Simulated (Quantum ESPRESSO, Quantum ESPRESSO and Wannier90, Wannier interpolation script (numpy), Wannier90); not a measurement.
# FePt: cost and accuracy of the Hall conductivities

Cheaper and tighter settings are run for FePt. Which results move, and what do they cost?

Method: PBE, plane waves, spinors with spin–orbit coupling; Wannier interpolation, in Quantum ESPRESSO and Wannier90.

**What experiment says.** Anomalous Hall conductivity: 1267 S/cm in size; the part that does not scale with the conductivity (intrinsic and side jump) in epitaxial L1₀ films, from K. M. Seemann et al., arXiv:0811.1258 (2008).

Report form: the programs' logs are mostly left out.

**1. The structure**

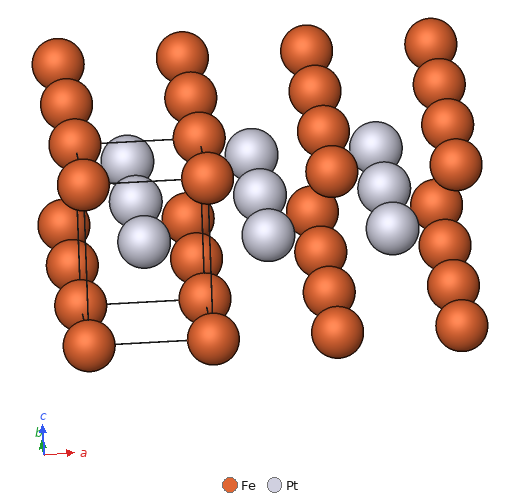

The starting structure, seen slightly off an axis (iron orange, platinum light grey). 3×3×1 cells are drawn. Some periodic images of atoms are drawn too.

Structure file:

```cif
data_structure
_symmetry_space_group_name_H-M 'P 1'
_symmetry_Int_Tables_number 1
_cell_length_a 2.7235
_cell_length_b 2.7235
_cell_length_c 3.7200
_cell_angle_alpha 90.000
_cell_angle_beta 90.000
_cell_angle_gamma 90.000
_cell_volume 27.59
loop_
_atom_site_label
_atom_site_type_symbol
_atom_site_fract_x
_atom_site_fract_y
_atom_site_fract_z
_atom_site_occupancy
Fe1 Fe 0.00000 0.00000 0.00000 1
Pt2 Pt 0.50000 0.50000 0.50000 1
```

The cell is taken from the Crystallography Open Database. 

**2. The state with spin–orbit coupling, Quantum ESPRESSO**

Without spin–orbit coupling the anomalous Hall conductivity of a collinear magnet vanishes, so the run uses two-component states. It also sets the energy scale for the windows of the Wannier step. With the coupling on, the direction of the moments lowers the symmetry and decides which components may be finite.

Starting order: parallel moments, majority spin along (0.00, 0.00, 1.00).

The input, scf.in:

```
&control
  calculation = 'scf', prefix = 'w', outdir = './tmp', pseudo_dir = './pseudo'
/
&system
  ibrav = 0, nat = 2, ntyp = 2
  ecutwfc = 68
  occupations = 'smearing', smearing = 'fd', degauss = 0.003675
  nbnd = 55
  noncolin = .true., lspinorb = .true.
  starting_magnetization(1) = 0.262, angle1(1) = 0.0000, angle2(1) = 0.0000
/
&electrons
  conv_thr = 1e-09, mixing_beta = 0.4, mixing_mode = 'plain', electron_maxstep = 100
/
CELL_PARAMETERS angstrom
 2.72350000 0.00000000 0.00000000
 0.00000000 2.72350000 0.00000000
 0.00000000 0.00000000 3.72000000
ATOMIC_SPECIES
 Fe 1.0 Fe.upf
 Pt 1.0 Pt.upf
ATOMIC_POSITIONS crystal
 Fe 0.00000000 0.00000000 0.00000000
 Pt 0.50000000 0.50000000 0.50000000
K_POINTS automatic
 6 6 5 0 0 0
```

Run with:

```sh
OMP_NUM_THREADS=1 mpirun -n 8 pw.x -nk 8 -in scf.in > scf.out
```

Elapsed: 17 s, on 8 MPI ranks of Arm Neoverse V2, shared host; 2.2 min of CPU time.

Read from the output:

```yaml
fermi_energy: 20.79 eV
magnetization: 0, 0, 3.37 μB
absolute_magnetization: 3.55 μB
```

The run ends ferromagnetic, in the typed pattern.

**3. States on the Wannier mesh**

This interface needs every point of a uniform mesh, without symmetry, and many empty states for the outer window.

The input, nscf.in:

```
&control
  calculation = 'nscf', prefix = 'w', outdir = './tmp', pseudo_dir = './pseudo', verbosity = 'low'
/
&system
  ibrav = 0, nat = 2, ntyp = 2
  ecutwfc = 68
  occupations = 'smearing', smearing = 'fd', degauss = 0.003675
  nbnd = 90
  noncolin = .true., lspinorb = .true.
  starting_magnetization(1) = 0.262, angle1(1) = 0.0000, angle2(1) = 0.0000
  nosym = .true., noinv = .true.
/
&electrons
  conv_thr = 1e-09, mixing_beta = 0.4, mixing_mode = 'plain', electron_maxstep = 100, diago_full_acc = .true.
/
CELL_PARAMETERS angstrom
 2.72350000 0.00000000 0.00000000
 0.00000000 2.72350000 0.00000000
 0.00000000 0.00000000 3.72000000
ATOMIC_SPECIES
 Fe 1.0 Fe.upf
 Pt 1.0 Pt.upf
ATOMIC_POSITIONS crystal
 Fe 0.00000000 0.00000000 0.00000000
 Pt 0.50000000 0.50000000 0.50000000
K_POINTS crystal
48
 0.0000000000 0.0000000000 0.0000000000 0.02083333
 0.0000000000 0.0000000000 0.3333333333 0.02083333
 0.0000000000 0.0000000000 0.6666666667 0.02083333
 ... (the rest of the uniform mesh)
```

Run with:

```sh
OMP_NUM_THREADS=1 mpirun -n 8 pw.x -nk 8 -in nscf.in > nscf.out
```

Elapsed: 31 s, on 8 MPI ranks.

**4. The interface to Wannier90**

Overlaps between neighbouring points give spreads and the position operator; the spin matrices serve the spin current.

The input, pw2wan.in:

```
&inputpp
  outdir = './tmp', prefix = 'w', seedname = 'w'
  write_mmn = .true., write_amn = .true., write_spn = .true., spn_formatted = .true.
/
```

Run with:

```sh
OMP_NUM_THREADS=1 mpirun -n 8 pw2wannier90.x -in pw2wan.in > pw2wannier90.out
```

It took 7.7 s on 8 MPI ranks.

**5. Wannier90**

The subspace is chosen for smoothness across the zone with the frozen states kept; with no localisation steps the functions are the projections of the trial orbitals on that subspace.

The input, w.win:

```
num_wann = 36
num_bands = 74
exclude_bands = 1-16
dis_win_max = 65.86
dis_froz_max = 22.79
dis_num_iter = 40
dis_conv_tol = 1e-7
dis_mix_ratio = 0.8
num_iter = 0
conv_tol = 1e-6
conv_window = 4
num_print_cycles = 50
guiding_centres = true
spinors = true
spn_formatted = true
write_u_matrices = true
begin projections
f=0.000000,0.000000,0.000000:s;p;d
f=0.500000,0.500000,0.500000:s;p;d
end projections
begin unit_cell_cart
ang
 2.72350000 0.00000000 0.00000000
 0.00000000 2.72350000 0.00000000
 0.00000000 0.00000000 3.72000000
end unit_cell_cart
begin atoms_frac
Fe 0.00000000 0.00000000 0.00000000
Pt 0.50000000 0.50000000 0.50000000
end atoms_frac
mp_grid = 4 4 3
begin kpoints
 0.0000000000 0.0000000000 0.0000000000
 0.0000000000 0.0000000000 0.3333333333
 0.0000000000 0.0000000000 0.6666666667
 ... (the rest of the uniform mesh)
end kpoints
```

Run with:

```sh
OMP_NUM_THREADS=1 mpirun -n 8 wannier90.x w > wannier90.out
```

Wannier90's subspace iteration was stopped at its cap, which is common practice; the check of the interpolation is the first test of the model.

Read from the output:

| Quantity | Value |
| --- | --- |
| gauge-invariant spread | 23.01 Å² |
| diagonal spread | 5.10e-4 Å² |
| off-diagonal spread | 17.24 Å² |
| total spread | 40.25 Å² |

Interpolated by postw90 (geninterp) along a path through the zone, the model misses the run's bands near the Fermi energy by 35 meV r.m.s. (328 meV at most).

**6. Sums over the zone**

The Berry curvature peaks sharply where spin–orbit coupling splits states near the Fermi energy, so the sum is repeated on finer meshes, and a temperature smooths the occupation step.

A script takes Wannier90's subspace and gauge as they are, with no iterations of its own, and reads the exact spin matrices. Pairs of states closer than 0.02 eV are damped in the spin and orbital sums (the key broadening serves the optics alone). Meshes are rounded to multiples of the Wannier mesh, and the results are averaged over the point group, which imposes its zeros and equalities. Vectors are given as (σ_yz, σ_zx, σ_xy). The axis is that of the majority spin, which the programs print as a positive magnetization (up less down electrons); the magnetic moment of electrons points against their spin, so papers that count along it give the other sign.

The input, berry.in:

```
seed = w
model = wannier90
reduce_mesh = true
fermi_energy = 20.78677
temperature = 300
threads = 8
electrons = 18
moments = -0.000 0.000 3.046  -0.000 0.000 0.394
meshes = 36 36 27  76 76 57  116 116 87
outer_window = 10.86 65.86
frozen_window = 10.86 22.79
broadening = 0.05
plane = -0.5 -0.0 -0.5  1 0 0  0 0 1
plane_points = 61
node_window = 0.2
node_mesh = 14
```

Run with:

```sh
python berry.py berry.in
```

Run time: 64 s. Hardware: 8 threads; peak memory 0.32 GiB.

The model follows the run's bands within 1.5 eV of the Fermi energy to 35 meV r.m.s. and 328 meV at worst, inside the 50 and 400 meV that were set as limits.

On the meshes from coarse to fine the Hall conductivity along the spin axis at 300 K reads -909, -879 and -882 S/cm. The last step changes it by under 1 %, so at the Fermi energy the sum has settled for this model.

On the meshes from coarse to fine the spin Hall component z:xy at 300 K reads 323, 359 and 357 (hbar/e) S/cm. The last step changes it by under 1 %, so at the Fermi energy the sum has settled for this model.

T = 300 K, mesh [116, 116, 87]. Anomalous Hall conductivity, xy against shift of the Fermi energy, zero at the neutral filling:

| shift of the Fermi energy (eV) | anomalous Hall conductivity, xy (S/cm) |
| --- | --- |
| -1.50 | -1137 |
| -1.25 | -1318 |
| -1.00 | -1694 |
| -0.75 | -1934 |
| -0.50 | -1516 |
| -0.25 | -1075 |
| 0.00 | -882 |
| 0.25 | -717 |
| 0.50 | -85.5 |
| 0.75 | -134 |
| 1.00 | -51.9 |
| 1.25 | 1302 |
| 1.50 | 885 |

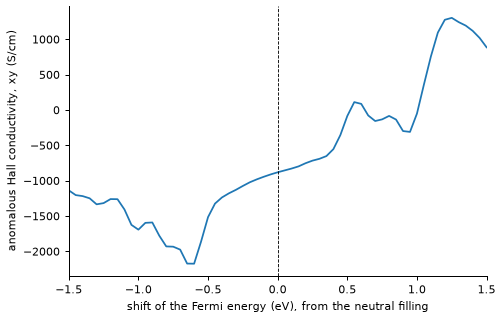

Anomalous Hall conductivity, xy against shift of the Fermi energy.

T = 300 K, mesh [116, 116, 87]. Spin Hall conductivity, z:xy against shift of the Fermi energy, zero at the neutral filling:

| shift of the Fermi energy (eV) | spin Hall conductivity, z:xy ((hbar/e) S/cm) |
| --- | --- |
| -1.4 | 766 |
| -1.2 | 763 |
| -1.0 | 618 |
| -0.8 | 523 |
| -0.6 | 846 |
| -0.4 | 636 |
| -0.2 | 430 |
| 0.0 | 357 |
| 0.2 | 332 |
| 0.4 | 350 |
| 0.6 | 484 |
| 0.8 | 491 |
| 1.0 | 577 |
| 1.2 | 629 |
| 1.4 | 648 |

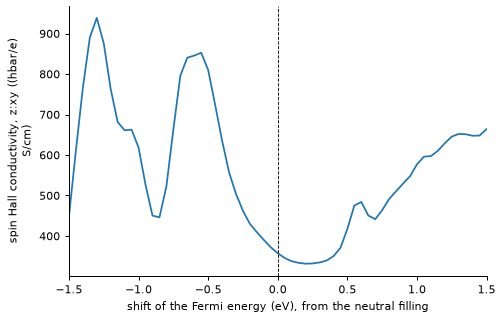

Spin Hall conductivity, z:xy against shift of the Fermi energy.

**7. Self-consistent run, Quantum ESPRESSO**

The chain is run anew with the cutoff, the self-consistent mesh, the Wannier mesh and the top of the frozen window raised together, so their effects aren't told apart.

Starting order: parallel moments, majority spin along (0.00, 0.00, 1.00).

scf.in: that of step 2 with these lines changed.

```diff
@@ -5,3 +5,3 @@
   ibrav = 0, nat = 2, ntyp = 2
-  ecutwfc = 68
+  ecutwfc = 77
   occupations = 'smearing', smearing = 'fd', degauss = 0.003675
@@ -25,2 +25,2 @@
 K_POINTS automatic
- 6 6 5 0 0 0
+ 8 8 6 0 0 0
```

Run with:

```sh
OMP_NUM_THREADS=1 mpirun -n 8 pw.x -nk 8 -in scf.in > scf.out
```

It took 33 s on 8 MPI ranks; 4.3 min of CPU time.

This step gave:

```
Fermi energy           : 20.69 eV
magnetization          : 0, 0, 3.36 μB
absolute magnetization : 3.54 μB
```

The run ends ferromagnetic, in the typed pattern.

Against the run before, the free energy moves by -217 meV an atom.

**8. Wannier90**

Wannier90 is run for this member, with no localisation steps.

w.win: that of step 5 with these lines changed.

```diff
@@ -3,4 +3,4 @@
 exclude_bands = 1-16
-dis_win_max = 65.86
-dis_froz_max = 22.79
+dis_win_max = 65.37
+dis_froz_max = 23.69
 dis_num_iter = 40
@@ -30,7 +30,7 @@
 end atoms_frac
-mp_grid = 4 4 3
+mp_grid = 5 5 4
 begin kpoints
  0.0000000000 0.0000000000 0.0000000000
- 0.0000000000 0.0000000000 0.3333333333
- 0.0000000000 0.0000000000 0.6666666667
+ 0.0000000000 0.0000000000 0.2500000000
+ 0.0000000000 0.0000000000 0.5000000000
  ... (the rest of the uniform mesh)
```

Run with:

```sh
OMP_NUM_THREADS=1 mpirun -n 8 wannier90.x w > wannier90.out
```

Wannier90's subspace iteration was stopped at its cap, which is common practice; the check of the interpolation is the first test of the model.

Numbers from this step:

```yaml
gauge_invariant_spread: 24.16 Å²
diagonal_spread: 4.95e-4 Å²
off_diagonal_spread: 18.69 Å²
total_spread: 42.84 Å²
```

Interpolated by postw90 (geninterp) along a path through the zone, the model misses the run's bands near the Fermi energy by 18 meV r.m.s. (130 meV at most).

**9. Berry-phase sums**

The same sums are made on Wannier90's model.

The input, berry.in:

```
seed = w
model = wannier90
reduce_mesh = true
fermi_energy = 20.68950
temperature = 300
threads = 8
electrons = 18
moments = 0.000 0.000 3.030  0.000 -0.000 0.396
meshes = 35 35 28  75 75 60  110 110 88
outer_window = 10.87 65.37
frozen_window = 10.87 23.69
broadening = 0.05
plane = -0.5 -0.0 -0.5  1 0 0  0 0 1
plane_points = 61
node_window = 0.2
node_mesh = 14
```

Run with:

```sh
python berry.py berry.in
```

Elapsed: 72 s, on 8 threads; peak memory 0.46 GiB.

Counting electrons on the dense mesh moves the Fermi energy by +65 meV from the typed one; the mesh and smearing of the self-consistent run and the miss of the model all enter. All sums of the script use the moved value.

The model follows the run's bands within 1.5 eV of the Fermi energy to 18 meV r.m.s. and 130 meV at worst, inside the 50 and 400 meV that were set as limits.

On the meshes from coarse to fine the Hall conductivity along the spin axis at 300 K reads -818, -819 and -825 S/cm. The last step changes it by under 1 %, so at the Fermi energy the sum has settled for this model.

On the meshes from coarse to fine the spin Hall component z:xy at 300 K reads 352, 348 and 344 (hbar/e) S/cm. The last step changes it by about 1 %, so at the Fermi energy the sum has settled for this model.

**10. Self-consistent run, Quantum ESPRESSO**

Starting order: parallel moments, majority spin along (0.00, 0.00, 1.00).

scf.in: that of step 7 with these lines changed.

```diff
@@ -5,3 +5,3 @@
   ibrav = 0, nat = 2, ntyp = 2
-  ecutwfc = 77
+  ecutwfc = 90
   occupations = 'smearing', smearing = 'fd', degauss = 0.003675
@@ -25,2 +25,2 @@
 K_POINTS automatic
- 8 8 6 0 0 0
+ 10 10 7 0 0 0
```

Run with:

```sh
OMP_NUM_THREADS=1 mpirun -n 8 pw.x -nk 8 -in scf.in > scf.out
```

Run time: 55 s. Hardware: 8 MPI ranks.

Read from the output:

```
Fermi energy           : 20.79 eV
magnetization          : 0, 0, 3.34 μB
absolute magnetization : 3.52 μB
```

The run ends ferromagnetic, in the typed pattern.

Against the run before, the free energy moves by -18 meV an atom.

**11. Wannier90**

w.win: that of step 8 with these lines changed.

```diff
@@ -3,4 +3,4 @@
 exclude_bands = 1-16
-dis_win_max = 65.37
-dis_froz_max = 23.69
+dis_win_max = 65.69
+dis_froz_max = 24.79
 dis_num_iter = 40
@@ -30,7 +30,7 @@
 end atoms_frac
-mp_grid = 5 5 4
+mp_grid = 6 6 5
 begin kpoints
  0.0000000000 0.0000000000 0.0000000000
- 0.0000000000 0.0000000000 0.2500000000
- 0.0000000000 0.0000000000 0.5000000000
+ 0.0000000000 0.0000000000 0.2000000000
+ 0.0000000000 0.0000000000 0.4000000000
  ... (the rest of the uniform mesh)
```

Run with:

```sh
OMP_NUM_THREADS=1 mpirun -n 8 wannier90.x w > wannier90.out
```

Wannier90's subspace iteration was stopped at its cap, which is common practice; the check of the interpolation is the first test of the model.

Read from the output:

```yaml
gauge_invariant_spread: 24.72 Å²
diagonal_spread: 5.59e-4 Å²
off_diagonal_spread: 19.28 Å²
total_spread: 44.01 Å²
```

Interpolated by postw90 (geninterp) along a path through the zone, the model misses the run's bands near the Fermi energy by 5.4 meV r.m.s. (37 meV at most).

**12. Interpolation on dense meshes**

The input, berry.in:

```
seed = w
model = wannier90
reduce_mesh = true
fermi_energy = 20.78890
temperature = 300
threads = 8
electrons = 18
moments = 0.000 -0.000 3.019  -0.000 0.000 0.388
meshes = 36 36 30  72 72 60  108 108 90
outer_window = 10.87 65.69
frozen_window = 10.87 24.79
broadening = 0.05
plane = -0.5 -0.0 -0.5  1 0 0  0 0 1
plane_points = 61
node_window = 0.2
node_mesh = 14
```

Run with:

```sh
python berry.py berry.in
```

Wall time 83 s (8 threads); peak memory 0.72 GiB.

Counting electrons on the dense mesh moves the Fermi energy by -29 meV from the typed one; the mesh and smearing of the self-consistent run and the miss of the model all enter. All sums of the script use the moved value.

The model follows the run's bands within 1.5 eV of the Fermi energy to 5.4 meV r.m.s. and 37 meV at worst, inside the 50 and 400 meV that were set as limits.

On the meshes from coarse to fine the Hall conductivity along the spin axis at 300 K reads -877, -862 and -870 S/cm. The last step changes it by under 1 %, so at the Fermi energy the sum has settled for this model.

On the meshes from coarse to fine the spin Hall component z:xy at 300 K reads 331, 321 and 322 (hbar/e) S/cm. The last step changes it by under 1 %, so at the Fermi energy the sum has settled for this model.

**13. Side by side**

| run | Hall conductivity along the spin axis (S/cm) | spin Hall conductivity ((hbar/e) S/cm) | miss along the path near the Fermi energy, r.m.s. (eV) |
| --- | --- | --- | --- |
| 925.2 eV, SCF 6×6×5, Wannier 4×4×3 | -882 | 357 | 0.035 |
| 1047.6 eV, SCF 8×8×6, Wannier 5×5×4 | -825 | 344 | 0.0183 |
| 1224.5 eV, SCF 10×10×7, Wannier 6×6×5 | -870 | 322 | 0.0054 |

The runs together. The anomalous Hall conductivity by shift of the Fermi energy, zero at the neutral filling:

| shift of the Fermi energy (eV) | 925.2 eV, SCF 6×6×5, Wannier 4×4×3 (S/cm) | 1047.6 eV, SCF 8×8×6, Wannier 5×5×4 (S/cm) | 1224.5 eV, SCF 10×10×7, Wannier 6×6×5 (S/cm) |
| --- | --- | --- | --- |
| -1.50 | -1137 | -1232 | -1324 |
| -1.25 | -1318 | -1629 | -1570 |
| -1.00 | -1694 | -1582 | -1776 |
| -0.75 | -1934 | -2135 | -2174 |
| -0.50 | -1516 | -1622 | -1632 |
| -0.25 | -1075 | -1103 | -1109 |
| 0.00 | -882 | -825 | -870 |
| 0.25 | -717 | -618 | -661 |
| 0.50 | -85.5 | 180 | 146 |
| 0.75 | -134 | -52.1 | -74.7 |
| 1.00 | -51.9 | 267 | 208 |
| 1.25 | 1302 | 1123 | 1163 |
| 1.50 | 885 | 824 | 845 |

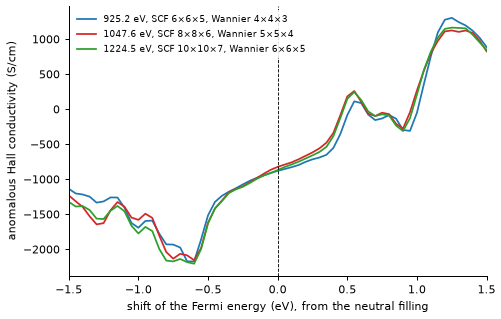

Anomalous Hall conductivity against shift of the Fermi energy.

**14. Summary of results**

```json
{
 "Hall conductivity along the spin axis, 925.2 eV, SCF 6×6×5, Wannier 4×4×3": "-882 S/cm",
 "Hall conductivity along the spin axis, 1047.6 eV, SCF 8×8×6, Wannier 5×5×4": "-825 S/cm",
 "Hall conductivity along the spin axis, 1224.5 eV, SCF 10×10×7, Wannier 6×6×5": "-870 S/cm"
}
```

**Reading.** From the first to the last of the runs compared the Hall conductivity along the spin axis goes from -882 to -870 S/cm; the last two runs agree within 6 %. The spin Hall value goes 357 → 344 → 322. The net moment goes 3.37 → 3.36 → 3.34 μB, and the miss along the path 35 → 18 → 5.4 meV. Only the intrinsic part is computed; wherever there are carriers, scattering adds side-jump and skew parts of either sign. The typed magnetic state was kept.

Computed beside measured (sizes):

| run | computed (S/cm) | measured | ratio |
| --- | --- | --- | --- |
| 925.2 eV, SCF 6×6×5, Wannier 4×4×3 | 882 | 1267 | 0.70 |
| 1047.6 eV, SCF 8×8×6, Wannier 5×5×4 | 825 | 1267 | 0.65 |
| 1224.5 eV, SCF 10×10×7, Wannier 6×6×5 | 870 | 1267 | 0.69 |

Verdict: The last run gives 0.69 of the measured value, the right size but not more. The cited paper computes 818 S/cm itself, close to the value here, so the miss is not peculiar to this run. The measured part still holds the side jump, and samples differ; the intrinsic part is sensitive to where the functional puts states near the Fermi energy.

[Logs and program files are shortened in this print: banners, set-up blocks, solver, clock and traceback lines can be left out without a mark of their own.]

[Logs are printed without paths, hosts, clocks, repeated set-up lines and the standing remarks that a program may print on its own settings, such as how far it seeks lower states.]

[Hosts, paths, dates, database ids (printed as entryN), source tags and the programs' standing remarks are cut or masked in the printed files.]

[Where a cell is said to come from a database of computed structures, the database is the Materials Project.]

[Lattice constants of own cells that a recipe calls measured were typed without a cited source.]

[This study's Quantum ESPRESSO runs used version 7.5.]
